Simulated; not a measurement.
## MgGeSb2: one change and its effect

System: MgGeSb2 (4 atoms in the cell).
Method of the first run: DFT PBEsol, scalar-relativistic, plane waves, PAW, no spin polarisation.

The structure was made by swapping elements on the sites of another compound; it need not be a known phase. Text and figures count atoms from 1; the logs count them from 0 in places.

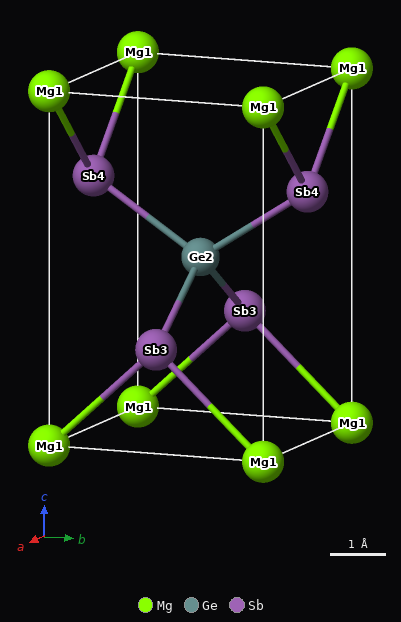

The structure (ball-and-stick view of the cell of the calculation, seen slightly off an axis; atoms are numbered from 1 in the order of the input). Near neighbours in the crystal (not all of them lie inside the picture): Mg has 4 Sb at 2.87 Å; Ge has 4 Sb at 2.52 Å; Sb has 2 Ge at 2.52 Å and 2 Mg at 2.87 Å.

## Input file, the first run
```yaml
crystal:
  lattice:
    - [4.2403652268, 0.0, 0.0]
    - [0.0, 4.2403652268, 0.0]
    - [0.0, 0.0, 6.597330068]
  atoms:
    - { symbol: Mg, position: [0.0, 0.0, 0.0] }
    - { symbol: Ge, position: [0.5, 0.5, 0.5] }
    - { symbol: Sb, position: [0.0, 0.5, 0.2931526376] }
    - { symbol: Sb, position: [0.5, 0.0, 0.7068473624] }
basis:
  ecutwfc: 420
kpoints:
  mp_grid: { grid: [10, 10, 6] }
hamiltonian:
  xc: pbesol
scf:
  occupations: { method: gaussian, width: 0.1 }
output:
  forces: true
  stress: true
  eigenvalues: true
```

Hardware: 1 thread of an x86-64 CPU, shared host.

## Output, shortened to warnings, some set-up lines, iterations and results (the first run)
```
Basis set: ecut = 420 eV, 2255 PW (Γ), exchange–correlation on 60×60×90 points (8 copies of the dense FFT grid, shifted against one another)
Symmetry: 8 space group operations
k-points: 84 of 600 (time reversal used)
Initial density: superposition of atomic densities (neutral atoms: chi_scale 0, normalization atom), corrected by the library's trained network
[...]
SCF iter   1: F=—  HF=-18981.153053 eV  |F-HF|=—  |Δ(HF+E_count)|=         —  Δρ=2.60e-3  dr2=1.00e-2  ethr=1.77e-3  ⟨swp⟩=6.6  Hψ=11929  notcnv=0
SCF iter   2: F=—  HF=-18981.147629 eV  |F-HF|=—  |Δ(HF+E_count)|=   5.42e-3  Δρ=8.82e-4  dr2=1.41e-3  ethr=1.85e-5  ⟨swp⟩=2.0  Hψ=5719  notcnv=0  defer=1
SCF iter   3: F=—  HF=-18981.147213 eV  |F-HF|=—  |Δ(HF+E_count)|=   4.16e-4  Δρ=4.12e-4  dr2=2.31e-4  ethr=2.61e-6  ⟨swp⟩=2.0  Hψ=4940  notcnv=0  defer=1
SCF iter   4: F=—  HF=-18981.147089 eV  |F-HF|=—  |Δ(HF+E_count)|=   1.23e-4  Δρ=1.02e-4  dr2=1.11e-5  ethr=4.29e-7  ⟨swp⟩=2.0  Hψ=4595  notcnv=0  defer=1
SCF iter   5: F=—  HF=-18981.147070 eV  |F-HF|=—  |Δ(HF+E_count)|=   1.93e-5  Δρ=2.41e-5  dr2=7.14e-7  ethr=2.06e-8  ⟨swp⟩=2.0  Hψ=4938  notcnv=0  defer=1
SCF iter   6: F=-18981.147070 eV  HF=-18981.147070 eV  |F-HF|=1.30e-8  |Δ(HF+E_count)|=   5.53e-8  Δρ=7.68e-6  dr2=7.86e-8  ethr=1.85e-10  ⟨swp⟩=9.7  Hψ=13993  notcnv=0
SCF 1 converged in 6 iterations: F = -18981.147070 eV  dr2 = 7.86e-8
SCF converged after 6 iterations
Free energy (F): -18981.147070 eV
Harris-Foulkes:  -18981.147070 eV  (|F-HF|=1.30e-8)
Internal energy: -18981.137520 eV  (E = F + TS)
E sigma→0 (E₀):  -18981.142295 eV
Entropy (-TS):   -0.009550 eV (-2.388 meV/atom)
Fermi energy:    7.167936 eV
--- Per-component energies (eV) ---
  E_band       = -928.250662
  E_kinetic    = 606.033927
  E_local      = -8231.202861  (includes V_loc(G=0)·N_el)
  E_nonlocal   = 1247.292088
  E_hartree    = 3539.498706
  E_xc         = -379.113538
  E_vxc        = -295.928133  (∫ρ·V_xc dr)
  E_paw        = -11262.564940  (= ΣΔE_a)
  E_vpaw       = -1333.456417  (= ΣTr[D̂ρ^β])
  E_aug_tail   = 0.000296  (compensation charges beyond the density's cutoff)
  E_ewald      = -4502.721710
  E_core_change = 1.640513  (= ΣΔE_core)
  E_smearing   = -0.009550  (= −TS)
  E_closure    = 0.000000  (closes the sum)
  Σ components = -18981.147070   (vs F -18981.147070, Δ=0.00e0)
--- Forces (eV/Å), atoms counted from 1 ---
  atom   1  Mg    -0.00000000     0.00000000     0.00000000
  atom   2  Ge     0.00000000     0.00000000    -0.00000000
  atom   3  Sb     0.00000000    -0.00000000    -2.14647221
  atom   4  Sb    -0.00000000     0.00000000     2.14647221
  max |Σ_I F_I| component: 4.44e-16 eV/Å
--- Stress (GPa, compression-positive) ---
        4.370010       0.000000       0.000000
        0.000000       4.370010      -0.000000
        0.000000      -0.000000       4.121609
  P = ⅓ Tr σ = 4.2872 GPa (42.872 kbar)
```

The second run used a changed input.

## The two runs side by side

```csv
quantity,the first run,the second run
outcome,converged,converged
free energy per atom (eV),−4745.2868,−4745.2748
"energy per atom, smearing taken to zero (eV)",−4745.2856,−4745.2713
gap on the mesh (eV),0.00,0.00
pressure (GPa),4.29,4.63
largest force (eV/Å),2.146,1.963
SCF iterations,6,8
irreducible k-points,84,18
plane waves at Γ,2255,2255
wall time (shared host),12 s,3.1 s
```

Which change of the input explains these differences?

The change (lines with − go, lines with + come):
```diff
-  mp_grid: { grid: [10, 10, 6] }
+  mp_grid: { grid: [4, 4, 4] }
```

The free energy of the second run is 12.0 meV per atom higher, which measures how much it depends on this numerical setting. The pressure goes from 4.29 to 4.63 GPa. The largest force goes from 2.146 to 1.963 eV/Å. The SCF takes 8 iterations against 6. The irreducible k-points go from 84 to 18.

## Output, shortened to warnings, some set-up lines, iterations and results (the second run)
```
Basis set: ecut = 420 eV, 2255 PW (Γ), exchange–correlation on 60×60×90 points (8 copies of the dense FFT grid, shifted against one another)
Symmetry: 8 space group operations
k-points: 18 of 64 (time reversal used)
Initial density: superposition of atomic densities (neutral atoms: chi_scale 0, normalization atom), corrected by the library's trained network
[...]
SCF iter   1: F=—  HF=-18981.109331 eV  |F-HF|=—  |Δ(HF+E_count)|=         —  Δρ=4.00e-3  dr2=3.04e-2  ethr=1.77e-3  ⟨swp⟩=6.6  Hψ=2556  notcnv=0
SCF iter   2: F=—  HF=-18981.100768 eV  |F-HF|=—  |Δ(HF+E_count)|=   8.56e-3  Δρ=1.87e-3  dr2=5.77e-3  ethr=5.62e-5  ⟨swp⟩=2.0  Hψ=1162  notcnv=0
SCF iter   3: F=—  HF=-18981.099913 eV  |F-HF|=—  |Δ(HF+E_count)|=   8.56e-4  Δρ=1.20e-3  dr2=2.83e-3  ethr=1.07e-5  ⟨swp⟩=2.0  Hψ=991  notcnv=0
SCF iter   4: F=—  HF=-18981.099288 eV  |F-HF|=—  |Δ(HF+E_count)|=   6.25e-4  Δρ=3.77e-4  dr2=3.82e-4  ethr=5.24e-6  ⟨swp⟩=2.1  Hψ=980  notcnv=0
SCF iter   5: F=—  HF=-18981.099202 eV  |F-HF|=—  |Δ(HF+E_count)|=   8.57e-5  Δρ=1.09e-4  dr2=1.86e-5  ethr=7.07e-7  ⟨swp⟩=2.3  Hψ=1069  notcnv=0
SCF iter   6: F=—  HF=-18981.099185 eV  |F-HF|=—  |Δ(HF+E_count)|=   1.68e-5  Δρ=4.94e-5  dr2=5.64e-6  ethr=3.45e-8  ⟨swp⟩=2.1  Hψ=858  notcnv=0
SCF iter   7: F=—  HF=-18981.099183 eV  |F-HF|=—  |Δ(HF+E_count)|=   1.86e-6  Δρ=1.89e-5  dr2=4.84e-7  ethr=1.04e-8  ⟨swp⟩=2.0  Hψ=789  notcnv=0
SCF iter   8: F=-18981.099183 eV  HF=-18981.099183 eV  |F-HF|=4.14e-8  |Δ(HF+E_count)|=   1.66e-8  Δρ=5.75e-6  dr2=5.51e-8  ethr=1.85e-10  ⟨swp⟩=9.6  Hψ=2870  notcnv=0
SCF 1 converged in 8 iterations: F = -18981.099183 eV  dr2 = 5.51e-8
SCF converged after 8 iterations
Free energy (F): -18981.099183 eV
Harris-Foulkes:  -18981.099183 eV  (|F-HF|=4.14e-8)
Internal energy: -18981.071084 eV  (E = F + TS)
E sigma→0 (E₀):  -18981.085134 eV
Entropy (-TS):   -0.028099 eV (-7.025 meV/atom)
Fermi energy:    7.166171 eV
--- Per-component energies (eV) ---
  E_band       = -927.642776
  E_kinetic    = 606.119939
  E_local      = -8231.498603  (includes V_loc(G=0)·N_el)
  E_nonlocal   = 1246.992282
  E_hartree    = 3539.700872
  E_xc         = -379.211270
  E_vxc        = -296.029346  (∫ρ·V_xc dr)
  E_paw        = -11262.093401  (= ΣΔE_a)
  E_vpaw       = -1332.609076  (= ΣTr[D̂ρ^β])
  E_aug_tail   = 0.000295  (compensation charges beyond the density's cutoff)
  E_ewald      = -4502.721710
  E_core_change = 1.640513  (= ΣΔE_core)
  E_smearing   = -0.028099  (= −TS)
  E_closure    = 0.000000  (closes the sum)
  Σ components = -18981.099183   (vs F -18981.099183, Δ=0.00e0)
--- Forces (eV/Å), atoms counted from 1 ---
  atom   1  Mg    -0.00000000     0.00000000     0.00000000
  atom   2  Ge     0.00000000    -0.00000000    -0.00000000
  atom   3  Sb     0.00000000    -0.00000000    -1.96335235
  atom   4  Sb    -0.00000000     0.00000000     1.96335235
  max |Σ_I F_I| component: 2.09e-16 eV/Å
--- Stress (GPa, compression-positive) ---
        5.005779       0.000000       0.000000
        0.000000       5.005779      -0.000000
        0.000000      -0.000000       3.875903
  P = ⅓ Tr σ = 4.6292 GPa (46.292 kbar)
```
